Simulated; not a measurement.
**Run report: ZrW8Si14, geometry relaxation (part 1 of 3)**

The run: geometry relaxation of ZrW8Si14 (defect cell, 23 atoms in the cell). Method and program: DFT PBE, scalar-relativistic, plane waves, PAW, no spin polarisation.

The structure derives from an entry of the Crystallography Open Database. It belongs to a series of runs on one base structure; here: Zr on a Si site beside a Si vacancy, charge +0, atoms relaxed. Figures and captions count atoms from 1; the log counts them from 0 in places.

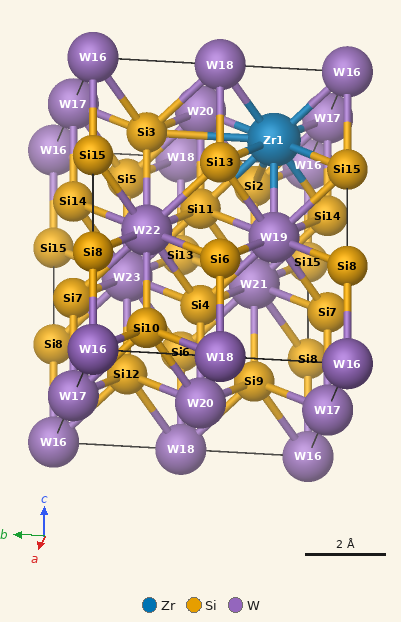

Figure 1. The input geometry (ball-and-stick view of the cell of the calculation, seen at an oblique angle; atoms are numbered from 1 in the order of the input).

**Input**
```yaml
crystal:
  lattice:
    - [6.4579906434, 0.0, 0.0]
    - [0.0, 6.4579906434, 0.0]
    - [0.0, 0.0, 7.8668279295]
  atoms:
    - { symbol: Zr, position: [0.25, 0.25, 0.8345744051] }
    - { symbol: Si, position: [0.75, 0.25, 0.8345744051] }
    - { symbol: Si, position: [0.25, 0.75, 0.8345744051] }
    - { symbol: Si, position: [0.5, 0.5, 0.3345744051] }
    - { symbol: Si, position: [0.75, 0.75, 0.8345744051] }
    - { symbol: Si, position: [0.0, 0.5, 0.3345744051] }
    - { symbol: Si, position: [0.5, 0.0, 0.3345744051] }
    - { symbol: Si, position: [0.0, 0.0, 0.3345744051] }
    - { symbol: Si, position: [0.75, 0.25, 0.1654255949] }
    - { symbol: Si, position: [0.25, 0.75, 0.1654255949] }
    - { symbol: Si, position: [0.5, 0.5, 0.6654255949] }
    - { symbol: Si, position: [0.75, 0.75, 0.1654255949] }
    - { symbol: Si, position: [0.0, 0.5, 0.6654255949] }
    - { symbol: Si, position: [0.5, 0.0, 0.6654255949] }
    - { symbol: Si, position: [0.0, 0.0, 0.6654255949] }
    - { symbol: W, position: [0.0, 0.0, 0.0] }
    - { symbol: W, position: [0.5, 0.0, 0.0] }
    - { symbol: W, position: [0.0, 0.5, 0.0] }
    - { symbol: W, position: [0.25, 0.25, 0.5] }
    - { symbol: W, position: [0.5, 0.5, 0.0] }
    - { symbol: W, position: [0.75, 0.25, 0.5] }
    - { symbol: W, position: [0.25, 0.75, 0.5] }
    - { symbol: W, position: [0.75, 0.75, 0.5] }
basis:
  ecutwfc: 420
  xc_grid: 2
kpoints:
  mp_grid: { grid: [4, 4, 3], shift: [0.5, 0.5, 0.0] }
hamiltonian:
  xc: pbe
scf:
  occupations: { method: gaussian, width: 0.1 }
output:
  forces: true
  stress: false
  eigenvalues: true
  write_density: true
  write_potential: true
  elf: true
  volumetric_format: npy
relax:
  adjacent_minimum: "off"
  f_tol: 0.02
  max_steps: 60
```

Launched with:
```bash
dft run input.yaml --threads 4 --pin off --max-ram 10240MiB --backend cpu --events-out ev --progress --plain --runs-dir out
```

**The program's output**
```
Engine: dft, aarch64-unknown-linux-gnu
Pseudopotentials: kind: paw
Pseudopotential: Zr, paw, valence charge 12, recommended cutoff 420 eV (normal), Zr.paw
Pseudopotential: Si, paw, valence charge 4, recommended cutoff 420 eV (normal), Si.paw
Pseudopotential: W, paw, valence charge 14, recommended cutoff 420 eV (normal), W.paw
Functional definition: PBE
  parameter kappa = 0.804
  parameter beta = 0.06672455060314922
  exchange = pbe_x(kappa = kappa, mu = beta*pi^2/3)
  correlation = pbe_c(beta = beta)
Crystal: 23 atoms, lattice volume = 328.091 Å³
Basis set: ecut = 420 eV, 6383 PW (Γ), exchange–correlation on 90×90×108 points (8 copies of the dense FFT grid, shifted against one another)
Bands: 113, of which v1, the nominal top of the filled ones, is band 90 counted from 1 (89 counted from 0)
Symmetry: 8 space group operations
Space group: P4mm (ITA 99), of the structure as read, at distance tolerance 6.9e-5 Å
k-points: 6 of 48 (time reversal used)
Non-local potential: Zr, projectors of the file, l = 0: 3, l = 1: 2, l = 2: 2, l = 3: 2
Non-local potential: Si, projectors of the file, l = 0: 2, l = 1: 2, l = 2: 2
Non-local potential: W, projectors of the file, l = 0: 3, l = 1: 2, l = 2: 2, l = 3: 1
PAW form: soft (Blöchl's): semilocal exchange-correlation on the pseudo side does not see the compensation charge
PAW one-centre angular grid: Zr, 590 points (default); XC on 64 Gauss nodes
PAW one-centre angular grid: Si, 110 points (default); XC on 64 Gauss nodes
PAW one-centre angular grid: W, 590 points (default); XC on 64 Gauss nodes
Initial density: superposition of atomic densities (neutral atoms: chi_scale 0, normalization atom), corrected by the library's trained network
Initial wavefunctions: pseudopotential atomic-orbital guess
Functional: x = pbe(κ = 0.804, μ = 0.2195149727645171), c = pbe(β = 0.06672455060314922)
SCF iter   1: F=—  HF=-96166.317728 eV  |F-HF|=—  |Δ(HF+E_count)|=         —  Δρ=6.41e-3  dr2=3.04e-1  ethr=1.77e-3  ⟨swp⟩=7.3  Hψ=3015  notcnv=0  defer=7
preconditioner: auto → Kerker (q_TF=auto, 2.469 Å⁻¹)  [metal: Δε(μ)=0.066 eV  Ē_g=6.939 eV  σ=0.100 eV  W_gap=0.36  n_scr=82 (ndim 8)  ℏωp=21.3 eV  f_vac=0.000  D(μ)=6.61/eV (n_scr^D=36)]
SCF iter   2: F=—  HF=-96166.282790 eV  |F-HF|=—  |Δ(HF+E_count)|=   3.49e-2  Δρ=3.70e-3  dr2=1.09e-1  ethr=1.69e-4  ⟨swp⟩=1.8  Hψ=794  notcnv=0  defer=9
SCF iter   3: F=—  HF=-96166.264244 eV  |F-HF|=—  |Δ(HF+E_count)|=   1.85e-2  Δρ=4.82e-4  dr2=1.41e-3  ethr=6.08e-5  ⟨swp⟩=2.0  Hψ=837  notcnv=0  defer=9
SCF iter   4: F=—  HF=-96166.264085 eV  |F-HF|=—  |Δ(HF+E_count)|=   1.58e-4  Δρ=1.56e-4  dr2=1.89e-4  ethr=7.82e-7  ⟨swp⟩=2.0  Hψ=1003  notcnv=0  defer=15
iter 5 did not close the SCF: its close was put off for the readings that it lacked (scf_convergence_deferred on its scf_iter line)
SCF iter   5: F=-96166.264067 eV  HF=-96166.264068 eV  |F-HF|=1.41e-6  |Δ(HF+E_count)|=   1.72e-5  Δρ=3.72e-5  dr2=4.70e-6  ethr=1.05e-7  ⟨swp⟩=2.0  Hψ=899  notcnv=0  defer=15
SCF iter   6: F=-96166.264068 eV  HF=-96166.264068 eV  |F-HF|=1.24e-7  |Δ(HF+E_count)|=   9.63e-8  Δρ=6.91e-6  dr2=3.26e-7  ethr=2.61e-9  ⟨swp⟩=17.3  Hψ=6046  notcnv=0
SCF 1 converged in 6 iterations: F = -96166.264068 eV  dr2 = 3.26e-7
  greatest PAW one-centre occupation: 1.000 electrons in one spin orbital (limit 2), on the W atom at site 22 (counted from 0), in its partial waves of l = 0
relax step   1: F+E_penalty+E_count = -96166.26406823 eV  Δ(F+E_penalty+E_count) = +0.000e0 eV  max|allowed force component| = 1.683e0 eV/Å  Δτ_max = 0.0000 Å  (6 SCF iters, dr2 threshold 1.00e-5 eV, accepted)
Initial density: handed on by an earlier stage of this run
Initial wavefunctions: those handed on with the density
iter 1 solved again at ethr=2.98e-3 eV; its pass at ethr=3.10e-3 eV (dr2=5.37e0 eV) is discarded
SCF iter   1: F=—  HF=-96167.486306 eV  |F-HF|=—  |Δ(HF+E_count)|=         —  Δρ=1.96e-2  dr2=5.46e0  ethr=2.98e-3  ⟨swp⟩=1.0  Hψ=2468  notcnv=0  defer=38
preconditioner: auto → Kerker (q_TF=auto, 2.469 Å⁻¹)  [metal: Δε(μ)=0.063 eV  Ē_g=6.981 eV  σ=0.100 eV  W_gap=0.33  n_scr=82 (ndim 8)  ℏωp=21.3 eV  f_vac=0.000  D(μ)=8.03/eV (n_scr^D=48)]
SCF iter   2: F=—  HF=-96166.995964 eV  |F-HF|=—  |Δ(HF+E_count)|=   4.90e-1  Δρ=1.09e-2  dr2=1.81e0  ethr=2.98e-3  ⟨swp⟩=2.0  Hψ=627  notcnv=0  defer=38
SCF iter   3: F=—  HF=-96166.767982 eV  |F-HF|=—  |Δ(HF+E_count)|=   2.28e-1  Δρ=1.99e-3  dr2=2.00e-2  ethr=1.01e-3  ⟨swp⟩=3.0  Hψ=866  notcnv=0  defer=91
SCF iter   4: F=—  HF=-96166.765310 eV  |F-HF|=—  |Δ(HF+E_count)|=   2.67e-3  Δρ=4.62e-4  dr2=2.89e-3  ethr=1.11e-5  ⟨swp⟩=2.0  Hψ=1255  notcnv=0  defer=97
SCF iter   5: F=—  HF=-96166.764981 eV  |F-HF|=—  |Δ(HF+E_count)|=   3.28e-4  Δρ=1.02e-4  dr2=5.48e-5  ethr=1.61e-6  ⟨swp⟩=2.0  Hψ=778  notcnv=0  defer=97
SCF iter   6: F=-96166.764973 eV  HF=-96166.764974 eV  |F-HF|=8.18e-7  |Δ(HF+E_count)|=   7.19e-6  Δρ=2.22e-5  dr2=2.74e-6  ethr=3.04e-8  ⟨swp⟩=21.8  Hψ=7419  notcnv=0
SCF 2 converged in 6 iterations: F = -96166.764973 eV  dr2 = 2.74e-6
  greatest PAW one-centre occupation: 1.000 electrons in one spin orbital (limit 2), on the W atom at site 18 (counted from 0), in its partial waves of l = 0
relax step   2: F+E_penalty+E_count = -96166.76497344 eV  Δ(F+E_penalty+E_count) = -5.009e-1 eV  max|allowed force component| = 1.482e0 eV/Å  Δτ_max = 0.1964 Å  (6 SCF iters, dr2 threshold 1.00e-4 eV, accepted)
iter 1 solved again at ethr=4.39e-4 eV; its pass at ethr=3.10e-3 eV (dr2=7.91e-1 eV) is discarded
SCF iter   1: F=—  HF=-96167.218309 eV  |F-HF|=—  |Δ(HF+E_count)|=         —  Δρ=8.03e-3  dr2=8.14e-1  ethr=4.39e-4  ⟨swp⟩=1.0  Hψ=1947  notcnv=0  defer=92
preconditioner: auto → Kerker (q_TF=auto, 2.469 Å⁻¹)  [metal: Δε(μ)=0.075 eV  Ē_g=6.895 eV  σ=0.100 eV  W_gap=0.37  n_scr=82 (ndim 8)  ℏωp=21.3 eV  f_vac=0.000  D(μ)=6.47/eV (n_scr^D=36)]
SCF iter   2: F=—  HF=-96167.141740 eV  |F-HF|=—  |Δ(HF+E_count)|=   7.66e-2  Δρ=4.42e-3  dr2=2.72e-1  ethr=4.39e-4  ⟨swp⟩=1.0  Hψ=586  notcnv=0  defer=92
SCF iter   3: F=—  HF=-96167.103657 eV  |F-HF|=—  |Δ(HF+E_count)|=   3.81e-2  Δρ=7.28e-4  dr2=2.10e-3  ethr=1.51e-4  ⟨swp⟩=2.0  Hψ=842  notcnv=0  defer=92
SCF iter   4: F=—  HF=-96167.103422 eV  |F-HF|=—  |Δ(HF+E_count)|=   2.35e-4  Δρ=1.85e-4  dr2=4.80e-4  ethr=1.17e-6  ⟨swp⟩=2.0  Hψ=981  notcnv=0  defer=92
iter 5 did not close the SCF: its close was put off for the readings that it lacked (scf_convergence_deferred on its scf_iter line)
SCF iter   5: F=-96167.103366 eV  HF=-96167.103376 eV  |F-HF|=9.89e-6  |Δ(HF+E_count)|=   4.68e-5  Δρ=5.34e-5  dr2=2.23e-5  ethr=2.67e-7  ⟨swp⟩=2.0  Hψ=749  notcnv=0  defer=92
SCF iter   6: F=-96167.103372 eV  HF=-96167.103373 eV  |F-HF|=8.10e-7  |Δ(HF+E_count)|=   2.88e-6  Δρ=1.64e-5  dr2=2.37e-6  ethr=1.24e-8  ⟨swp⟩=18.7  Hψ=6189  notcnv=0
SCF 3 converged in 6 iterations: F = -96167.103372 eV  dr2 = 2.37e-6
relax step   3: F+E_penalty+E_count = -96167.10337188 eV  Δ(F+E_penalty+E_count) = -3.384e-1 eV  max|allowed force component| = 6.064e-1 eV/Å  Δτ_max = 0.0720 Å  (6 SCF iters, dr2 threshold 1.00e-4 eV, accepted)
iter 1 solved again at ethr=1.86e-4 eV; its pass at ethr=3.10e-3 eV (dr2=3.36e-1 eV) is discarded
SCF iter   1: F=—  HF=-96167.130374 eV  |F-HF|=—  |Δ(HF+E_count)|=         —  Δρ=5.64e-3  dr2=3.42e-1  ethr=1.86e-4  ⟨swp⟩=1.0  Hψ=2000  notcnv=0  defer=94
preconditioner: auto → Kerker (q_TF=auto, 2.469 Å⁻¹)  [metal: Δε(μ)=0.097 eV  Ē_g=6.908 eV  σ=0.100 eV  W_gap=0.50  n_scr=82 (ndim 8)  ℏωp=21.3 eV  f_vac=0.000  D(μ)=7.63/eV (n_scr^D=40)]
SCF iter   2: F=—  HF=-96167.097130 eV  |F-HF|=—  |Δ(HF+E_count)|=   3.32e-2  Δρ=3.19e-3  dr2=1.14e-1  ethr=1.86e-4  ⟨swp⟩=1.2  Hψ=585  notcnv=0  defer=94
SCF iter   3: F=—  HF=-96167.079986 eV  |F-HF|=—  |Δ(HF+E_count)|=   1.71e-2  Δρ=4.14e-4  dr2=1.09e-3  ethr=6.34e-5  ⟨swp⟩=2.0  Hψ=809  notcnv=0  defer=94
SCF iter   4: F=—  HF=-96167.079835 eV  |F-HF|=—  |Δ(HF+E_count)|=   1.51e-4  Δρ=9.63e-5  dr2=8.25e-5  ethr=6.04e-7  ⟨swp⟩=2.0  Hψ=1011  notcnv=0  defer=94
iter 5 did not close the SCF: its close was put off for the readings that it lacked (scf_convergence_deferred on its scf_iter line)
SCF iter   5: F=-96167.079822 eV  HF=-96167.079825 eV  |F-HF|=2.51e-6  |Δ(HF+E_count)|=   9.98e-6  Δρ=2.94e-5  dr2=5.30e-6  ethr=4.58e-8  ⟨swp⟩=2.0  Hψ=801  notcnv=0  defer=94
SCF iter   6: F=-96167.079824 eV  HF=-96167.079824 eV  |F-HF|=1.75e-7  |Δ(HF+E_count)|=   7.63e-7  Δρ=8.78e-6  dr2=5.99e-7  ethr=2.95e-9  ⟨swp⟩=17.5  Hψ=6018  notcnv=0
SCF 4 converged in 6 iterations: F = -96167.079824 eV  dr2 = 5.99e-7
relax step   4: F+E_penalty+E_count = -96167.07982396 eV  Δ(F+E_penalty+E_count) = +2.355e-2 eV  max|allowed force component| = 5.475e-1 eV/Å  Δτ_max = 0.0905 Å  (6 SCF iters, dr2 threshold 6.16e-5 eV, rejected (line search))
SCF iter   1: F=—  HF=-96167.166447 eV  |F-HF|=—  |Δ(HF+E_count)|=         —  Δρ=3.32e-3  dr2=9.56e-2  ethr=8.32e-4  ⟨swp⟩=3.8  Hψ=1296  notcnv=0  defer=91
preconditioner: auto → Kerker (q_TF=auto, 2.469 Å⁻¹)  [metal: Δε(μ)=0.095 eV  Ē_g=6.919 eV  σ=0.100 eV  W_gap=0.43  n_scr=82 (ndim 8)  ℏωp=21.3 eV  f_vac=0.000  D(μ)=7.66/eV (n_scr^D=40)]
SCF iter   2: F=—  HF=-96167.155359 eV  |F-HF|=—  |Δ(HF+E_count)|=   1.11e-2  Δρ=1.92e-3  dr2=3.24e-2  ethr=5.31e-5  ⟨swp⟩=1.0  Hψ=780  notcnv=0  defer=91
SCF iter   3: F=—  HF=-96167.149726 eV  |F-HF|=—  |Δ(HF+E_count)|=   5.63e-3  Δρ=2.24e-4  dr2=2.38e-4  ethr=1.80e-5  ⟨swp⟩=2.0  Hψ=842  notcnv=0  defer=91
SCF iter   4: F=—  HF=-96167.149665 eV  |F-HF|=—  |Δ(HF+E_count)|=   6.10e-5  Δρ=5.66e-5  dr2=3.96e-5  ethr=1.32e-7  ⟨swp⟩=2.2  Hψ=1049  notcnv=0  defer=91
SCF iter   5: F=—  HF=-96167.149639 eV  |F-HF|=—  |Δ(HF+E_count)|=   2.61e-5  Δρ=2.07e-5  dr2=3.02e-6  ethr=2.20e-8  ⟨swp⟩=2.0  Hψ=783  notcnv=0  defer=91
SCF iter   6: F=—  HF=-96167.149639 eV  |F-HF|=—  |Δ(HF+E_count)|=   3.49e-7  Δρ=6.23e-6  dr2=2.88e-7  ethr=1.68e-9  ⟨swp⟩=2.0  Hψ=857  notcnv=0  defer=91
SCF iter   7: F=-96167.149639 eV  HF=-96167.149639 eV  |F-HF|=2.90e-9  |Δ(HF+E_count)|=   6.02e-9  Δρ=1.70e-6  dr2=1.92e-8  ethr=5.56e-11  ⟨swp⟩=19.0  Hψ=5388  notcnv=0
SCF 5 converged in 7 iterations: F = -96167.149639 eV  dr2 = 1.92e-8
relax step   5: F+E_penalty+E_count = -96167.14963863 eV  Δ(F+E_penalty+E_count) = -4.627e-2 eV  max|allowed force component| = 1.020e-1 eV/Å  Δτ_max = 0.0453 Å  (7 SCF iters, accepted)
SCF iter   1: F=—  HF=-96167.150962 eV  |F-HF|=—  |Δ(HF+E_count)|=         —  Δρ=4.29e-4  dr2=2.05e-3  ethr=4.75e-6  ⟨swp⟩=2.0  Hψ=1152  notcnv=0
preconditioner: auto → Kerker (q_TF=auto, 2.469 Å⁻¹)  [metal: Δε(μ)=0.037 eV  Ē_g=6.909 eV  σ=0.100 eV  W_gap=0.20  n_scr=82 (ndim 8)  ℏωp=21.3 eV  f_vac=0.000  D(μ)=7.20/eV (n_scr^D=40)]
SCF iter   2: F=—  HF=-96167.150766 eV  |F-HF|=—  |Δ(HF+E_count)|=   1.96e-4  Δρ=2.38e-4  dr2=6.74e-4  ethr=1.14e-6  ⟨swp⟩=1.0  Hψ=780  notcnv=0
SCF iter   3: F=—  HF=-96167.150668 eV  |F-HF|=—  |Δ(HF+E_count)|=   9.79e-5  Δρ=3.12e-5  dr2=6.13e-6  ethr=3.74e-7  ⟨swp⟩=2.0  Hψ=780  notcnv=0
SCF iter   4: F=—  HF=-96167.150643 eV  |F-HF|=—  |Δ(HF+E_count)|=   2.52e-5  Δρ=7.30e-6  dr2=5.76e-7  ethr=3.41e-9  ⟨swp⟩=2.2  Hψ=1087  notcnv=0
iter 5 did not close the SCF: its close was put off for the readings that it lacked (scf_convergence_deferred on its scf_iter line)
SCF iter   5: F=-96167.150643 eV  HF=-96167.150643 eV  |F-HF|=1.33e-8  |Δ(HF+E_count)|=   5.36e-8  Δρ=2.38e-6  dr2=2.86e-8  ethr=3.20e-10  ⟨swp⟩=2.0  Hψ=821  notcnv=0
SCF iter   6: F=-96167.150643 eV  HF=-96167.150643 eV  |F-HF|=1.02e-10  |Δ(HF+E_count)|=   3.39e-9  Δρ=5.08e-7  dr2=1.25e-9  ethr=1.59e-11  ⟨swp⟩=13.0  Hψ=4844  notcnv=0
SCF 6 converged in 6 iterations: F = -96167.150643 eV  dr2 = 1.25e-9
relax step   6: F+E_penalty+E_count = -96167.15064293 eV  Δ(F+E_penalty+E_count) = -1.004e-3 eV  max|allowed force component| = 1.400e-2 eV/Å  Δτ_max = 0.0055 Å  (6 SCF iters, dr2 threshold 6.50e-7 eV, accepted)
iter 1 solved again at ethr=3.27e-12 eV; its pass at ethr=3.10e-3 eV (dr2=5.89e-9 eV) is discarded
SCF iter   1: F=—  HF=-96167.150709 eV  |F-HF|=—  |Δ(HF+E_count)|=         —  Δρ=1.95e-6  dr2=7.32e-9  ethr=3.27e-12  ⟨swp⟩=2.0  Hψ=1933  notcnv=0
preconditioner: auto → Kerker (q_TF=auto, 2.469 Å⁻¹)  [metal: Δε(μ)=0.035 eV  Ē_g=6.909 eV  σ=0.100 eV  W_gap=0.19  n_scr=82 (ndim 8)  ℏωp=21.3 eV  f_vac=0.000  D(μ)=7.26/eV (n_scr^D=40)]
iter 2 did not close the SCF: its close was put off for the readings that it lacked (scf_convergence_deferred on its scf_iter line)
SCF iter   2: F=-96167.150643 eV  HF=-96167.150643 eV  |F-HF|=1.75e-10  |Δ(HF+E_count)|=   6.59e-5  Δρ=7.97e-7  dr2=1.68e-9  ethr=3.27e-12  ⟨swp⟩=3.0  Hψ=1409  notcnv=0
iter 3 did not close the SCF: its close was put off for the readings that it lacked (scf_convergence_deferred on its scf_iter line)
SCF iter   3: F=-96167.150643 eV  HF=-96167.150643 eV  |F-HF|=1.46e-10  |Δ(HF+E_count)|=  1.60e-10  Δρ=5.67e-7  dr2=9.51e-10  ethr=1.00e-12  ⟨swp⟩=1.0  Hψ=585  notcnv=0
iter 4 did not close the SCF: its close was put off for the readings that it lacked (scf_convergence_deferred on its scf_iter line)
SCF iter   4: F=-96167.150643 eV  HF=-96167.150643 eV  |F-HF|=2.91e-11  |Δ(HF+E_count)|=  5.82e-11  Δρ=2.42e-7  dr2=1.05e-10  ethr=1.00e-12  ⟨swp⟩=2.0  Hψ=893  notcnv=0
iter 5 did not close the SCF: its close was put off for the readings that it lacked (scf_convergence_deferred on its scf_iter line)
SCF iter   5: F=-96167.150643 eV  HF=-96167.150643 eV  |F-HF|=2.91e-11  |Δ(HF+E_count)|=  1.46e-11  Δρ=1.80e-7  dr2=6.10e-11  ethr=1.00e-12  ⟨swp⟩=1.0  Hψ=585  notcnv=0
SCF iter   6: F=-96167.150643 eV  HF=-96167.150643 eV  |F-HF|=2.91e-11  |Δ(HF+E_count)|=  1.46e-11  Δρ=9.47e-8  dr2=1.76e-11  ethr=1.00e-12  ⟨swp⟩=5.0  Hψ=2827  notcnv=0
SCF 7 converged in 6 iterations: F = -96167.150643 eV  dr2 = 1.76e-11
relax step   7: F+E_penalty+E_count = -96167.15064293 eV  Δ(F+E_penalty+E_count) = -2.474e-10 eV  max|allowed force component| = 1.400e-2 eV/Å  Δτ_max = 0.0000 Å  (6 SCF iters, accepted)
```

The PBE relaxation behind this (23 atoms in its input) took 65 s (wall time) on 4 threads of Arm Neoverse V2, with a peak memory of 1 GiB. The host was shared, so the time is rough. The program was a development build.
